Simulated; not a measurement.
## Single-point calculation, with input and output: Ru

The run: single-point calculation of Ru (6 atoms in the cell). Method and program: DFT PBE, scalar-relativistic, plane waves, PAW, no spin polarisation.

The structure derives from an entry of the Crystallography Open Database. It belongs to a series of runs on one base structure; here: band edges of the strained film's bulk.

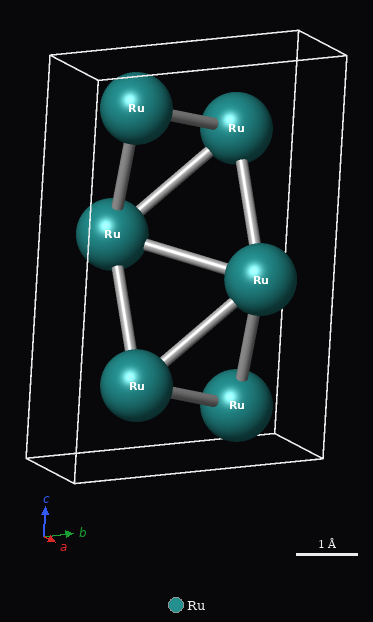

**Figure 1.** The structure as given in the input (ball-and-stick view of the reduced cell, seen slightly off an axis). An atom can appear more than once, as a periodic image. Near neighbours in the periodic cell (some may lie outside the picture): Ru has 12 Ru at 2.58 to 2.75 Å.

Input
```yaml
crystal:
  lattice:
    - [5.0976107534, 2.16e-08, 0.002800124]
    - [-2.5488053444, 7.6464172721, -0.0015179312]
    - [-1.5035215366, 0.9798597459, 2.0850059357]
  atoms:
    - { symbol: Ru, position: [0.2501446563, 0.445957421, 0.5803206056] }
    - { symbol: Ru, position: [0.2501446563, 0.1126240877, 0.5803206056] }
    - { symbol: Ru, position: [0.2501446563, 0.7792907544, 0.5803206056] }
    - { symbol: Ru, position: [0.7498553437, 0.554042579, 0.4196793944] }
    - { symbol: Ru, position: [0.7498553437, 0.2207092456, 0.4196793944] }
    - { symbol: Ru, position: [0.7498553437, 0.8873759123, 0.4196793944] }
basis:
  ecutwfc: 420
kpoints:
  mp_grid: { grid: [7, 5, 16] }
hamiltonian:
  xc: pbe
scf:
  occupations: { method: gaussian, width: 0.1 }
output:
  forces: true
  stress: true
  eigenvalues: true
```

Run on 8 threads of Arm Neoverse V1, 24 GiB of memory available, shared host.

Launch command:
```bash
dft run input.yaml --threads 8 --pin off --max-ram 20480MiB --backend cpu --events-out ev --progress --plain --runs-dir out
```

Log
```
Engine: dft, aarch64-unknown-linux-gnu
Pseudopotentials: kind: paw
Pseudopotential: Ru, paw, valence charge 16, recommended cutoff 420 eV (normal), Ru.paw
Functional definition: PBE
  parameter kappa = 0.804
  parameter beta = 0.06672455060314922
  exchange = pbe_x(kappa = kappa, mu = beta*pi^2/3)
  correlation = pbe_c(beta = beta)
Crystal: 6 atoms, lattice volume = 81.303 Å³
Basis set: ecut = 420 eV, 1595 PW (Γ), exchange–correlation on 72×108×40 points (8 copies of the dense FFT grid, shifted against one another)
Bands: 58, of which v1, the nominal top of the filled ones, is band 48 counted from 1 (47 counted from 0)
Symmetry: 6 space group operations
Space group: P-1 (ITA 2), of the structure as read, at distance tolerance 4.3e-5 Å
k-points: 281 of 560
Non-local potential: Ru, projectors of the file, l = 0: 3, l = 1: 2, l = 2: 2, l = 3: 1
PAW form: soft (Blöchl's): semilocal exchange-correlation on the pseudo side does not see the compensation charge
PAW one-centre angular grid: Ru, 590 points (default); XC on 64 Gauss nodes
Initial density: superposition of atomic densities (neutral atoms: chi_scale 0, normalization atom), corrected by the library's trained network
Initial wavefunctions: pseudopotential atomic-orbital guess
Functional: x = pbe(κ = 0.804, μ = 0.2195149727645171), c = pbe(β = 0.06672455060314922)
SCF iter   1: F=—  HF=-35271.940751 eV  |F-HF|=—  |Δ(HF+E_count)|=         —  Δρ=7.14e-3  dr2=9.83e-3  ethr=1.77e-3  ⟨swp⟩=5.3  Hψ=51882  notcnv=0
preconditioner: auto → Kerker (q_TF=auto, 2.805 Å⁻¹)  [metal: Δε(μ)=0.002 eV  Ē_g=5.050 eV  σ=0.100 eV  W_gap=0.01  n_scr=32 (ndim 8)  ℏωp=28.5 eV  f_vac=0.000  D(μ)=4.12/eV (n_scr^D=40)]
SCF iter   2: F=—  HF=-35271.948053 eV  |F-HF|=—  |Δ(HF+E_count)|=   7.30e-3  Δρ=4.02e-3  dr2=3.15e-3  ethr=1.02e-5  ⟨swp⟩=2.0  Hψ=28842  notcnv=0
SCF iter   3: F=—  HF=-35271.950949 eV  |F-HF|=—  |Δ(HF+E_count)|=   2.90e-3  Δρ=4.10e-4  dr2=4.82e-5  ethr=3.28e-6  ⟨swp⟩=2.0  Hψ=21810  notcnv=0
SCF iter   4: F=—  HF=-35271.950957 eV  |F-HF|=—  |Δ(HF+E_count)|=   7.29e-6  Δρ=6.42e-5  dr2=1.60e-6  ethr=5.02e-8  ⟨swp⟩=2.0  Hψ=28961  notcnv=0
SCF iter   5: F=—  HF=-35271.950957 eV  |F-HF|=—  |Δ(HF+E_count)|=   1.52e-7  Δρ=1.84e-5  dr2=1.93e-7  ethr=1.66e-9  ⟨swp⟩=2.2  Hψ=29199  notcnv=0
SCF iter   6: F=-35271.950957 eV  HF=-35271.950957 eV  |F-HF|=3.30e-9  |Δ(HF+E_count)|=   1.65e-8  Δρ=4.12e-6  dr2=1.00e-8  ethr=1.04e-10  ⟨swp⟩=7.1  Hψ=56206  notcnv=0
SCF 1 converged in 6 iterations: F = -35271.950957 eV  dr2 = 1.00e-8
  greatest PAW one-centre occupation: 0.998 electrons in one spin orbital (limit 2), on the Ru atom at site 5 (counted from 0), in its partial waves of l = 0
SCF converged after 6 iterations
Free energy (F): -35271.950957 eV
Harris-Foulkes:  -35271.950957 eV  (|F-HF|=3.30e-9)
Internal energy: -35271.930301 eV  (E = F + TS)
E sigma→0 (E₀):  -35271.940629 eV
Entropy (-TS):   -0.020656 eV (-3.443 meV/atom)
Fermi energy:    23.585000 eV
--- Per-component energies (eV) ---
  E_band       = -313.192472
  E_kinetic    = 3087.637718
  E_local      = -7540.449468  (includes V_loc(G=0)·N_el)
  E_nonlocal   = 2058.079678
  E_hartree    = 2424.232868
  E_xc         = -1144.590737
  E_vxc        = -1437.145367  (∫ρ·V_xc dr)
  E_paw        = -20764.294624  (= ΣΔE_a)
  E_vpaw       = -1329.774013  (= ΣTr[D̂ρ^β])
  E_aug_tail   = -0.001126  (compensation charges beyond the density's cutoff)
  E_ewald      = -13392.544608
  E_smearing   = -0.020656  (= −TS)
  E_closure    = -0.000000  (closes the sum)
  Σ components = -35271.950957   (vs F -35271.950957, Δ=0.00e0)
--- Forces (eV/Å), atoms counted from 1 ---
  atom   1  Ru    -0.00024431     0.00024176    -0.00025847
  atom   2  Ru    -0.00024431     0.00024176    -0.00025847
  atom   3  Ru    -0.00024431     0.00024176    -0.00025847
  atom   4  Ru     0.00024431    -0.00024176     0.00025847
  atom   5  Ru     0.00024431    -0.00024176     0.00025847
  atom   6  Ru     0.00024431    -0.00024176     0.00025847
  max |Σ_I F_I| component: 2.17e-19 eV/Å
--- Stress (GPa, compression-positive) ---
        2.919833       8.972452      -0.000646
        8.972452      14.669625       0.008807
       -0.000646       0.008808       0.004605
  P = ⅓ Tr σ = 5.8647 GPa (58.647 kbar)
--- Band table (eV; the first three rows and the last of 281) ---
  k-point 0: bands = ["-49.5582", "-49.4266", "-49.4266", "-49.3447", "-49.3053", "-49.3053", "-20.0640", "-19.7424", "-19.7424", "-19.6734", "-19.6734", "-19.4940", "-19.4940", "-19.3366", "-19.3366", "-19.1382", "-19.0866", "-19.0669", "-19.0669", "-19.0502", "-19.0502", "-18.9556", "-18.9449", "-18.8607", "15.5858", "17.3651", "17.7800", "17.7800", "18.1659", "18.1659", "18.7826", "18.7826", "20.6255", "20.6255", "20.6712", "20.6844", "20.6844", "21.1026", "21.2808", "21.4258", "21.5646", "21.5646", "21.8964", "22.0448", "22.0448", "22.0459", "22.3647", "23.6925", "23.6925", "24.1347", "24.1347", "24.3188", "24.3188", "24.7320", "24.7700", "24.9362", "25.4079", "25.4079"]
  k-point 1: bands = ["-49.5510", "-49.4372", "-49.4101", "-49.3445", "-49.3125", "-49.3017", "-20.0421", "-19.7894", "-19.7569", "-19.6303", "-19.6114", "-19.5735", "-19.4496", "-19.3577", "-19.3032", "-19.1592", "-19.0977", "-19.0887", "-19.0741", "-19.0573", "-19.0565", "-18.9868", "-18.9559", "-18.8710", "15.7686", "17.4906", "17.7994", "17.8889", "18.1077", "18.2635", "18.7337", "19.1009", "20.1583", "20.4978", "20.4986", "20.6347", "20.7437", "21.1909", "21.3002", "21.3364", "21.3710", "21.7942", "21.9287", "22.0234", "22.0446", "22.2443", "22.3788", "23.2533", "23.5100", "23.5687", "24.1526", "24.2208", "24.2731", "24.7847", "25.1954", "25.3845", "25.4517", "26.1849"]
  k-point 2: bands = ["-49.5303", "-49.4403", "-49.3904", "-49.3438", "-49.3223", "-49.3021", "-19.9819", "-19.8309", "-19.7666", "-19.6515", "-19.5431", "-19.5335", "-19.4571", "-19.3956", "-19.2503", "-19.2224", "-19.1492", "-19.1249", "-19.0924", "-19.0904", "-19.0828", "-19.0558", "-18.9721", "-18.8981", "16.2843", "17.8365", "17.8916", "18.0341", "18.1204", "18.6158", "18.9916", "19.2779", "19.5428", "20.1204", "20.1986", "20.5342", "20.8160", "20.9956", "21.0644", "21.2313", "21.4417", "21.9628", "22.0030", "22.0675", "22.1862", "22.2099", "22.3432", "22.7297", "22.8056", "23.6104", "24.1424", "24.1504", "24.8733", "24.8917", "25.0069", "25.3536", "26.6128", "27.3121"]
  k-point 280: bands = ["-49.4934", "-49.4027", "-49.3917", "-49.3913", "-49.3616", "-49.3180", "-19.9015", "-19.7706", "-19.7645", "-19.7386", "-19.6479", "-19.3581", "-19.2980", "-19.2804", "-19.2559", "-19.2406", "-19.1747", "-19.1592", "-19.1031", "-19.1026", "-19.0561", "-19.0399", "-19.0130", "-18.9742", "17.0071", "17.6328", "17.8302", "17.8791", "18.2423", "18.6194", "19.0400", "19.2086", "19.7486", "20.0491", "20.2834", "20.5841", "20.6512", "21.0183", "21.1705", "21.3159", "21.3758", "21.4370", "21.7455", "22.1818", "22.2107", "22.8301", "23.0095", "23.1464", "23.3844", "23.6335", "24.0172", "24.3769", "24.5612", "24.6142", "24.8700", "24.9434", "25.0303", "25.4132"]
```

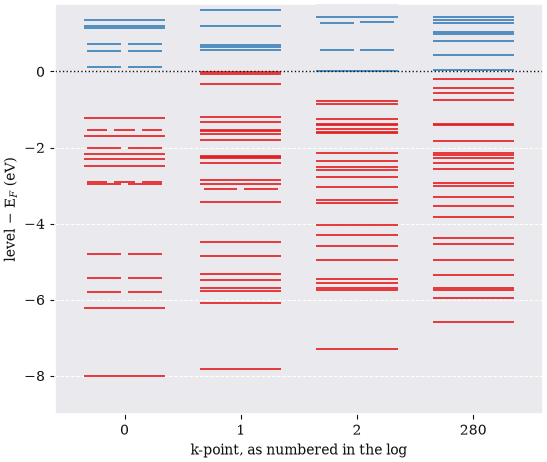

**Figure 2.** Kohn–Sham levels near the Fermi level (dotted) at the few k-points that the log prints; levels within 0.02 eV of each other stand side by side. The system is metallic on the full mesh.

Summary

```csv
quantity,value
outcome,converged
space group (tolerance 0.01 Å),P-1 (2)
electrons treated,96
free energy,−35271.9510 eV
Fermi energy,23.585 eV
gap on the k-point mesh,none (metallic)
pressure,5.86 GPa
largest force (length of the vector),under 0.001 eV/Å
wall time,8.7 s (CPU time 67 s)
peak memory,1.1 GiB
```
